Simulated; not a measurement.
**V_O (+1) in a 72-atom cell of ZnO (P6_3mc)**

One charge state (+1) of a vacancy in ZnO (P6_3mc), run in a cell of 72 host atoms with 1 O taken out.

Main program and level: unnamed code; plane-wave PAW DFT, r2SCAN; relaxation and single points of a defect supercell at fixed charge in a uniform background.

## 1. Set-up

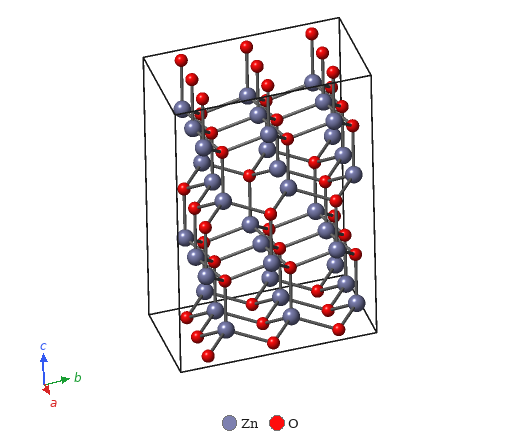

The starting structure, seen slightly off an axis (zinc blue, oxygen red). Some periodic images of atoms are drawn too.

The cell holds 71 atoms: 36 Zn and 35 O. Cell: a = 9.996 Å, b = 9.996 Å, c = 10.737 Å, α = 90.0°, β = 90.0°, γ = 120.0°. It derives from ZnO (space group P6_3mc). Nearest the centre at fractional (0.556, 0.444, 0.440): Zn30 at 2.03 Å, Zn61 at 2.03 Å, Zn37 at 2.03 Å, Zn33 at 2.04 Å, O59 at 3.30 Å, O28 at 3.30 Å, O35 at 3.30 Å, O63 at 3.30 Å. The cell carries charge +1.

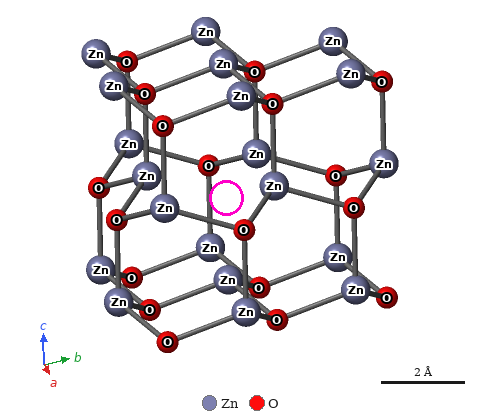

The atoms within 5 Å of the centre. A ring marks the centre wherever it is empty.

The host's dielectric constants go in as inputs: (5.30, 5.30, 5.34) for the electrons alone, (10.07, 10.07, 10.93) with the ions, from a response run on this crystal (DFPT, PBEsol) at that run's own cell.

The relaxed host is scaled by +3.0 % along all axes; the dielectric constants are those of the unstrained host.

The cell's shortest repeat is 10.0 Å.

The total moment is held at 1 μB.

## 2. Geometry, r2SCAN

Each atom starts 0.05 Å or so off its site in a random direction: a symmetric start keeps its symmetry, and would miss off-centre moves and Jahn–Teller distortions. Forces are taken at one point at (¼, ¼, ¼). The cell holds 1 electron fewer than the neutral one, with a uniform background that keeps it neutral on the whole. The electron count is odd, so at least one spin is unpaired; this run locks the moment at 1 μB.

Input file qp1_M1.relax/input.yaml:

```yaml
crystal:
  lattice:
    - [9.99582708, 0.0, 0.0]
    - [-4.99791354, 8.65664018, 0.0]
    - [0.0, 0.0, 10.73714951]
  atoms:
    - { symbol: Zn, position: [0.22222222, 0.11111111, 0.25020876] }
    - { symbol: Zn, position: [0.11111111, 0.22222222, 0.00020876] }
    - { symbol: O, position: [0.22222222, 0.11111111, 0.43994624] }
    - { symbol: O, position: [0.11111111, 0.22222222, 0.18994624] }
    - { symbol: Zn, position: [0.22222222, 0.11111111, 0.75020876] }
    - { symbol: Zn, position: [0.11111111, 0.22222222, 0.50020876] }
    - { symbol: O, position: [0.22222222, 0.11111111, 0.93994624] }
    - { symbol: O, position: [0.11111111, 0.22222222, 0.68994624] }
    - { symbol: Zn, position: [0.22222222, 0.44444444, 0.25020876] }
    - { symbol: Zn, position: [0.11111111, 0.55555556, 0.00020876] }
    - { symbol: O, position: [0.22222222, 0.44444444, 0.43994624] }
    - { symbol: O, position: [0.11111111, 0.55555556, 0.18994624] }
    - { symbol: Zn, position: [0.22222222, 0.44444444, 0.75020876] }
    - { symbol: Zn, position: [0.11111111, 0.55555556, 0.50020876] }
    - { symbol: O, position: [0.22222222, 0.44444444, 0.93994624] }
    - { symbol: O, position: [0.11111111, 0.55555556, 0.68994624] }
    - { symbol: Zn, position: [0.22222222, 0.77777778, 0.25020876] }
    - { symbol: Zn, position: [0.11111111, 0.88888889, 0.00020876] }
    - { symbol: O, position: [0.22222222, 0.77777778, 0.43994624] }
    - { symbol: O, position: [0.11111111, 0.88888889, 0.18994624] }
    - { symbol: Zn, position: [0.22222222, 0.77777778, 0.75020876] }
    - { symbol: Zn, position: [0.11111111, 0.88888889, 0.50020876] }
    - { symbol: O, position: [0.22222222, 0.77777778, 0.93994624] }
    - { symbol: O, position: [0.11111111, 0.88888889, 0.68994624] }
    - { symbol: Zn, position: [0.55555556, 0.11111111, 0.25020876] }
    - { symbol: Zn, position: [0.44444444, 0.22222222, 0.00020876] }
    - { symbol: O, position: [0.55555556, 0.11111111, 0.43994624] }
    - { symbol: O, position: [0.44444444, 0.22222222, 0.18994624] }
    - { symbol: Zn, position: [0.55555556, 0.11111111, 0.75020876] }
    - { symbol: Zn, position: [0.44444444, 0.22222222, 0.50020876] }
    - { symbol: O, position: [0.55555556, 0.11111111, 0.93994624] }
    - { symbol: O, position: [0.44444444, 0.22222222, 0.68994624] }
    - { symbol: Zn, position: [0.55555556, 0.44444444, 0.25020876] }
    - { symbol: Zn, position: [0.44444444, 0.55555556, 0.00020876] }
    - { symbol: O, position: [0.44444444, 0.55555556, 0.18994624] }
    - { symbol: Zn, position: [0.55555556, 0.44444444, 0.75020876] }
    - { symbol: Zn, position: [0.44444444, 0.55555556, 0.50020876] }
    - { symbol: O, position: [0.55555556, 0.44444444, 0.93994624] }
    - { symbol: O, position: [0.44444444, 0.55555556, 0.68994624] }
    - { symbol: Zn, position: [0.55555556, 0.77777778, 0.25020876] }
    - { symbol: Zn, position: [0.44444444, 0.88888889, 0.00020876] }
    - { symbol: O, position: [0.55555556, 0.77777778, 0.43994624] }
    - { symbol: O, position: [0.44444444, 0.88888889, 0.18994624] }
    - { symbol: Zn, position: [0.55555556, 0.77777778, 0.75020876] }
    - { symbol: Zn, position: [0.44444444, 0.88888889, 0.50020876] }
    - { symbol: O, position: [0.55555556, 0.77777778, 0.93994624] }
    - { symbol: O, position: [0.44444444, 0.88888889, 0.68994624] }
    - { symbol: Zn, position: [0.88888889, 0.11111111, 0.25020876] }
    - { symbol: Zn, position: [0.77777778, 0.22222222, 0.00020876] }
    - { symbol: O, position: [0.88888889, 0.11111111, 0.43994624] }
    - { symbol: O, position: [0.77777778, 0.22222222, 0.18994624] }
    - { symbol: Zn, position: [0.88888889, 0.11111111, 0.75020876] }
    - { symbol: Zn, position: [0.77777778, 0.22222222, 0.50020876] }
    - { symbol: O, position: [0.88888889, 0.11111111, 0.93994624] }
    - { symbol: O, position: [0.77777778, 0.22222222, 0.68994624] }
    - { symbol: Zn, position: [0.88888889, 0.44444444, 0.25020876] }
    - { symbol: Zn, position: [0.77777778, 0.55555556, 0.00020876] }
    - { symbol: O, position: [0.88888889, 0.44444444, 0.43994624] }
    - { symbol: O, position: [0.77777778, 0.55555556, 0.18994624] }
    - { symbol: Zn, position: [0.88888889, 0.44444444, 0.75020876] }
    - { symbol: Zn, position: [0.77777778, 0.55555556, 0.50020876] }
    - { symbol: O, position: [0.88888889, 0.44444444, 0.93994624] }
    - { symbol: O, position: [0.77777778, 0.55555556, 0.68994624] }
    - { symbol: Zn, position: [0.88888889, 0.77777778, 0.25020876] }
    - { symbol: Zn, position: [0.77777778, 0.88888889, 0.00020876] }
    - { symbol: O, position: [0.88888889, 0.77777778, 0.43994624] }
    - { symbol: O, position: [0.77777778, 0.88888889, 0.18994624] }
    - { symbol: Zn, position: [0.88888889, 0.77777778, 0.75020876] }
    - { symbol: Zn, position: [0.77777778, 0.88888889, 0.50020876] }
    - { symbol: O, position: [0.88888889, 0.77777778, 0.93994624] }
    - { symbol: O, position: [0.77777778, 0.88888889, 0.68994624] }
  host:
    repeats: [3, 3, 2]
    atoms:
      - { symbol: Zn, position: [0.66666667, 0.33333333, 0.50041752] }
      - { symbol: Zn, position: [0.33333333, 0.66666667, 0.00041752] }
      - { symbol: O, position: [0.66666667, 0.33333333, 0.87989248] }
      - { symbol: O, position: [0.33333333, 0.66666667, 0.37989248] }
total_charge: 1
basis:
  ecutwfc: 500
  xc_grid: 2
hamiltonian:
  xc: r2scan
  pseudopotentials: { kind: paw, paw: { folder: soft_1 } }
kpoints:
  mp_grid: { grid: [1, 1, 1], shift: [0.25, 0.25, 0.25] }
magnetization:
  spin_polarized: true
  initial_magnetization: 1
  spin_locking: { lock_magnetization: hard }
scf:
  occupations: { method: fixed }
  max_iter: 80
output:
  forces: true
  charged_corrections:
    epsilon: [5.3, 5.3, 5.34]
    static_epsilon: [10.07, 10.07, 10.93]
    defect_position: [0.555556, 0.444444, 0.439946]
relax:
  f_tol: 0.02
  max_steps: 80
  random_displacement: { amplitude: 0.05, seed: 8315 }
checkpoint:
  write: "../qp1_M1.relax.run"
  compress: false
  write_wavefunctions: true
  write_every: 100000
```

Run with:

```sh
dft run input.yaml --threads 4 --pin off --max-ram 15073MiB --backend cpu --events-out ev --progress --plain --runs-dir out
```

Numbers of over 12 decimals in the logs are rounded to 6 here.

Output:

```text
[... repeated set-up lines and file paths are left out, and long positions are rounded to six places ...]
Warning: This run holds its total moment fixed (magnetization.spin_locking.lock_magnetization: hard) and mixes its density by anderson or broyden (scf.mixing.algorithm, typed or taken by auto). [...]
Engine: dft, aarch64-unknown-linux-gnu
Pseudopotentials: kind: paw
Pseudopotential: Zn, paw, valence charge 12, recommended cutoff 500 eV (meta_gga), soft_1/Zn.paw
Pseudopotential: O, paw, valence charge 6, recommended cutoff 500 eV (meta_gga), soft_1/O.paw
Functional definition: r2SCAN
  parameter k0 = 0.174
  parameter k1 = 0.065
  parameter a1 = 4.9479
  exchange = r2scan_x(k0 = k0, k1 = k1, a1 = a1)
  correlation = r2scan_c
Crystal: 71 atoms, lattice volume = 929.089 Å³
Basis set: ecut = 500 eV, 23607 PW (Γ), exchange–correlation on 150×150×160 points (8 copies of the dense FFT grid, shifted against one another)
Bands: 392, of which v1, the nominal top of the filled ones, is band 321 counted from 1 (320 counted from 0)
Symmetry: 1 space group operations
k-points: 1
Non-local potential: Zn, projectors of the file, l = 0: 2, l = 1: 2, l = 2: 3, l = 3: 1
Non-local potential: O, projectors of the file, l = 0: 2, l = 1: 2, l = 2: 1
PAW form: soft (Blöchl's): semilocal exchange-correlation on the pseudo side does not see the compensation charge
PAW frozen core: Zn, regenerated for the run's functional (the file was generated under x = pbe(κ = 0.804, μ = 0.219515), c = pbe(β = 0.066725))
PAW frozen core: O, regenerated for the run's functional (the file was generated under x = pbe(κ = 0.804, μ = 0.219515), c = pbe(β = 0.066725))
PAW one-centre angular grid: Zn, 590 points (default); XC on 160 Gauss nodes
PAW one-centre angular grid: O, 302 points (default); XC on 160 Gauss nodes
Initial density: superposition of atomic densities (chi_scale 0.1, normalization cell, long waves kept (reshape's long-wave potential 0.40 eV rms))
Starting moments: Σ|m| = 1 μB on 71 of 71 sites
Initial wavefunctions: pseudopotential atomic-orbital guess
Functional: x = r2scan, c = r2scan; τ floored in thin density (d = 2e-4 eV/Å³)
SCF iter   1: F=—  HF=-139671.054254 eV  |F-HF|=—  |Δ(HF+E_count)|=         —  Δρ=6.35e-2 (↑6.15e-2 ↓6.35e-2)  dr2=7.55e1  dr2_τ=2.42e-1  dr2_m=4.48e-2  M=1.000 μB ∫|m|=1.078 μB  β_m=1.20  ethr=3.10e-3  ⟨swp⟩=5.0  Hψ=2860  notcnv=0  defer=132
preconditioner: auto → Resta (q_TF=auto, 2.565 Å⁻¹)  ε∞=5.7  [insulator: Δε(μ)=0.819 eV  Ē_g=14.154 eV  n_scr=242 (ndim 8)  ℏωp=30.8 eV  f_vac=0.004  ε∞_Penn≈5.7]
spin=Collinear: Resta preconditioning applied to the charge; magnetization (m = ρ↑ − ρ↓) channel mixes plain (no charge-response kernel on spin).
SCF iter   2: F=—  HF=-139653.601238 eV  |F-HF|=—  |Δ(HF+E_count)|=    1.75e1  Δρ=3.29e-2 (↑3.29e-2 ↓3.25e-2)  dr2=2.34e1  dr2_τ=9.72e-2  dr2_m=1.24e-3  M=1.000 μB ∫|m|=1.177 μB  β_m=1.20  ethr=3.10e-3  ⟨swp⟩=2.0  Hψ=1437  notcnv=0  defer=133  κ⁻¹=1.0e0(r=1)
SCF iter   3: F=—  HF=-139650.237621 eV  |F-HF|=—  |Δ(HF+E_count)|=    3.36e0  Δρ=8.54e-3 (↑8.40e-3 ↓8.54e-3)  dr2=2.81e0  dr2_τ=1.36e-2  dr2_m=2.49e-3  M=1.000 μB ∫|m|=1.164 μB  β_m=1.20  ethr=3.10e-3  ⟨swp⟩=2.0  Hψ=1435  notcnv=0  defer=135  κ⁻¹=1.2e-2(r=2)
SCF iter   4: F=—  HF=-139649.836901 eV  |F-HF|=—  |Δ(HF+E_count)|=   4.01e-1  Δρ=3.99e-3 (↑3.93e-3 ↓3.99e-3)  dr2=4.26e-1  dr2_τ=6.93e-3  dr2_m=4.92e-3  M=1.000 μB ∫|m|=1.145 μB  β_m=1.20  ethr=4.38e-4  ⟨swp⟩=2.0  Hψ=1432  notcnv=0  defer=138  κ⁻¹=6.6e-3(r=3)
SCF iter   5: F=—  HF=-139650.159062 eV  |F-HF|=—  |Δ(HF+E_count)|=   3.22e-1  Δρ=3.68e-3 (↑3.68e-3 ↓3.65e-3)  dr2=2.22e-1  dr2_τ=1.75e-3  dr2_m=9.39e-5  M=1.000 μB ∫|m|=1.144 μB  β_m=1.20  ethr=6.64e-5  ⟨swp⟩=2.0  Hψ=1226  notcnv=0  defer=139  κ⁻¹=7.1e-4(r=4)
SCF iter   6: F=—  HF=-139650.262007 eV  |F-HF|=—  |Δ(HF+E_count)|=   1.03e-1  Δρ=1.02e-3 (↑8.66e-4 ↓1.02e-3)  dr2=2.76e-2  dr2_τ=2.68e-4  dr2_m=8.60e-4  M=1.000 μB ∫|m|=1.145 μB  β_m=1.20  ethr=3.46e-5  ⟨swp⟩=3.5  Hψ=1297  notcnv=0  defer=139  κ⁻¹=3.5e-4(r=5)
SCF iter   7: F=—  HF=-139650.243352 eV  |F-HF|=—  |Δ(HF+E_count)|=   1.87e-2  Δρ=4.93e-4 (↑4.89e-4 ↓4.93e-4)  dr2=3.94e-3  dr2_τ=4.31e-5  dr2_m=1.78e-5  M=1.000 μB ∫|m|=1.144 μB  β_m=1.20  ethr=4.31e-6  ⟨swp⟩=2.0  Hψ=1200  notcnv=0  defer=139  κ⁻¹=4.9e-5(r=6)
SCF iter   8: F=—  HF=-139650.251972 eV  |F-HF|=—  |Δ(HF+E_count)|=   8.62e-3  Δρ=3.68e-4 (↑3.68e-4 ↓3.64e-4)  dr2=1.48e-3  dr2_τ=1.68e-5  dr2_m=4.28e-6  M=1.000 μB ∫|m|=1.143 μB  β_m=1.20  ethr=6.15e-7  ⟨swp⟩=2.0  Hψ=1359  notcnv=0  defer=139  κ⁻¹=1.3e-5(r=7)
SCF iter   9: F=—  HF=-139650.263622 eV  |F-HF|=—  |Δ(HF+E_count)|=   1.16e-2  Δρ=2.86e-4 (↑2.86e-4 ↓2.81e-4)  dr2=1.57e-3  dr2_τ=3.61e-6  dr2_m=6.48e-7  M=1.000 μB ∫|m|=1.142 μB  β_m=1.20  ethr=2.30e-7  ⟨swp⟩=2.0  Hψ=1296  notcnv=0  defer=139  κ⁻¹=7.0e-7(r=8)
SCF iter  10: F=—  HF=-139650.262718 eV  |F-HF|=—  |Δ(HF+E_count)|=   9.04e-4  Δρ=1.65e-4 (↑1.65e-4 ↓1.65e-4)  dr2=6.18e-4  dr2_τ=1.64e-6  dr2_m=2.58e-8  M=1.000 μB ∫|m|=1.142 μB  β_m=1.20  ethr=2.30e-7  ⟨swp⟩=1.0  Hψ=651  notcnv=0  defer=139  κ⁻¹=1.6e-7(r=8)
[...]
relax step   7: F+E_penalty+E_count = -139651.62354147 eV  Δ(F+E_penalty+E_count) = -3.187e-7 eV  max|allowed force component| = 1.401e-2 eV/Å  Δτ_max = 0.0000 Å  (5 SCF iters, accepted)
NSCF: frozen V_eff on 1 k-points
the band table was solved once a step of the walk had ended and its energy, with any forces and stress, was formed, with the checks that follow a solve (3009 applications of the Hamiltonian). They found nothing against the state; [...]
iter 1 solved again at ethr=1.38e-12 eV; its pass at ethr=3.10e-3 eV (dr2=8.84e-9 eV) is discarded
SCF iter   1: F=—  HF=-139651.623541 eV  |F-HF|=—  |Δ(HF+E_count)|=         —  Δρ=7.55e-7 (↑7.55e-7 ↓7.44e-7)  dr2=8.85e-9  dr2_τ=1.09e-10  dr2_m=4.39e-11  M=1.000 μB ∫|m|=1.076 μB  β_m=1.20  ethr=1.38e-12  ⟨swp⟩=2.0  Hψ=2816  notcnv=0
SCF iter   2: F=-139651.623541 eV  HF=-139651.623541 eV  |F-HF|=1.84e-8  |Δ(HF+E_count)|=   1.85e-8  Δρ=5.60e-7 (↑5.60e-7 ↓5.57e-7)  dr2=5.55e-9  dr2_τ=5.76e-11  dr2_m=2.31e-12  M=1.000 μB ∫|m|=1.076 μB  ethr=1.38e-12  ⟨swp⟩=2.5  Hψ=1434  notcnv=0
SCF 8 converged in 2 iterations: F = -139651.623541 eV  dr2 = 5.55e-9
NSCF: frozen V_eff on 1 k-points
the band table was solved once a step of the walk had ended and its energy, with any forces and stress, was formed, with the checks that follow a solve (2198 applications of the Hamiltonian). They found nothing against the state; [...]
SCF converged after 2 iterations
Stability not checked: this state was not tested for a lower state beside it, because the mixer in use, unlike msr1, does not test its closes by its own steps (another_mixer; see scf.mixing.algorithm and scf.lower_state_search)
Magnetization: 1.0000 μB (321.0000 up, 320.0000 down)
Absolute magnetization: 1.0930 μB (∫|ρ↑−ρ↓|, with the PAW one-centre terms)
Spin contamination: 0.0027 ħ² per cell (⟨S²⟩ above its minimum at these occupations)
Per-site moments (μB) at R_I (Å): [(0.00018113, 0.832440), (0.00034745, 0.833841), (0.032383, 0.811094), [... 68 left out ...]
Free energy (F): -139651.623541 eV
Harris-Foulkes:  -139651.623541 eV  (|F-HF|=1.84e-8)
Internal energy: -139651.623541 eV  (E = F + TS)
E sigma→0 (E₀):  -139651.623541 eV
Fermi energy:    7.196876 (↑ 7.196876, ↓ 5.384036) eV
--- Per-component energies (eV) ---
  E_band       = 155.046112
  E_kinetic    = 11061.236417
  E_local      = -83378.073333  (includes V_loc(G=0)·N_el)
  E_nonlocal   = 31736.713375
  E_hartree    = 31567.988679
  E_xc         = -4932.620396
  E_vxc        = -5327.761165  (∫ρ·V_xc dr)
  E_paw        = -74819.399802  (= ΣΔE_a)
  E_vpaw       = -17388.684692  (= ΣTr[D̂ρ^β])
  E_aug_tail   = 0.012891  (compensation charges beyond the density's cutoff)
  E_vtau       = 315.625214  (kinetic-family band-sum trace: ∫τ·v_τ [+ j·A + Jᵃ·Aᵃ] dr)
  E_ewald      = -50879.789224
  E_core_change = -7.692147  (= ΣΔE_core)
  E_smearing   = -0.000000  (= −TS)
  E_closure    = 0.000000  (closes the sum)
  E_deformation_potential = 12.823724  (in the stress; not in F)
  Σ components = -139651.623541   (vs F -139651.623541, Δ=0.00e0)
--- Forces (eV/Å), atoms counted from 1 ---
  atom   1  Zn     0.00027634    -0.00038496    -0.00425329
  atom   2  Zn     0.00171234     0.00083612     0.00313958
  [... 25 atoms left out ...]
  atom  28  O      0.00024988     0.01117213     0.00812587
  [... 1 atom left out ...]
  atom  30  Zn    -0.00023030    -0.00030069    -0.00971145
  [... 1 atom left out ...]
  atom  32  O      0.00034569    -0.00055288    -0.00438418
  atom  33  Zn     0.00066320    -0.00001416    -0.01081235
  [... 1 atom left out ...]
  atom  35  O      0.00842760    -0.00488477     0.00821985
  [... 1 atom left out ...]
  atom  37  Zn     0.00125351    -0.00091874    -0.00961182
  [... 1 atom left out ...]
  atom  39  O     -0.00036179     0.00035709    -0.00367647
  [... 19 atoms left out ...]
  atom  59  O     -0.00915701    -0.00595626     0.00800858
  [... 1 atom left out ...]
  atom  61  Zn     0.00064632     0.00093651    -0.00973245
  [... 1 atom left out ...]
  atom  63  O     -0.00000957     0.00001227    -0.00543594
  [... 8 atoms left out ...]
  max |Σ_I F_I| component: 1.60e-2 eV/Å
--- Charged-cell corrections in eV (Makov–Payne, q = +1.000 e, ε = [10.070, 10.070, 10.930]) ---
  F (periodic)     = -139651.623541  (uncorrected; the corrections below are reported, never added to it)
  E_corr1          = +0.203215  (monopole, q²α_M/2ε̄L, of the cell on which ε is isotropic)
  F Makov-Payne    = -139651.420327  (F + E_corr1; no measured alignment; for a localised charge, not one spread in a band: unchecked)
  no potential alignment in this run, which stands beside a crystal: run the host's input off dft write-host-input, and read the two finished runs by dft place-levels (neither reads a slab, a wire or a sheet, whose cell leaves a vacuum)
--- Band table (eV) ---
  k-point 0 ↑: bands = ["-12.8487", "-12.7659", "-12.7460", "-12.7056", [... 384 left out ...] "15.8129", "15.9206", "16.0477", "16.0754"]
  k-point 0 ↓: bands = ["-12.8191", "-12.7328", "-12.7157", "-12.6763", [... 384 left out ...] "15.8329", "15.9384", "16.0663", "16.0834"]
--- Relaxed structure (7 steps of the walk, 7 accepted, 0 SCFs on fresh bases) ---
  F+E_penalty+E_count = -139651.62354147 eV   max|allowed force component| = 1.401e-2 eV/Å
  atoms:
    - { symbol: Zn, position: [0.221494, 0.110700, 0.248648] }
    - { symbol: Zn, position: [0.109667, 0.221773, 0.000933] }
    [... 25 atoms left out ...]
    - { symbol: O, position: [0.443480, 0.220526, 0.186501] }
    [... 1 atom left out ...]
    - { symbol: Zn, position: [0.429268, 0.192483, 0.510762] }
    [... 1 atom left out ...]
    - { symbol: O, position: [0.443183, 0.220131, 0.692876] }
    - { symbol: Zn, position: [0.555390, 0.444289, 0.211713] }
    [... 1 atom left out ...]
    - { symbol: O, position: [0.443611, 0.556235, 0.186388] }
    [... 1 atom left out ...]
    - { symbol: Zn, position: [0.430643, 0.569060, 0.510051] }
    [... 1 atom left out ...]
    - { symbol: O, position: [0.443258, 0.556336, 0.692806] }
    [... 19 atoms left out ...]
    - { symbol: O, position: [0.779151, 0.556136, 0.186674] }
    [... 1 atom left out ...]
    - { symbol: Zn, position: [0.807493, 0.570561, 0.510916] }
    [... 1 atom left out ...]
    - { symbol: O, position: [0.779695, 0.556533, 0.693059] }
    [... 8 atoms left out ...]
```

Run time: 9 min. Hardware: 4 threads of Arm Neoverse V2, shared host; peak memory 5.3 GiB; 36 min of CPU time.

(Continued in part 2 of 2.)

[Logs are printed without paths, hosts, clocks, repeated set-up lines and the standing remarks that a program may print on its own settings, such as how far it seeks lower states.]

[Hosts, paths, dates, database ids (printed as entryN), source tags and the programs' standing remarks are cut or masked in the printed files.]

[A defect's name tells the site on which it was built; relaxed atoms can leave that site.]

[For some hosts the program warned that the k-mesh of the response run may be too coarse for force constants and the static dielectric constant; such warnings are not shown here.]
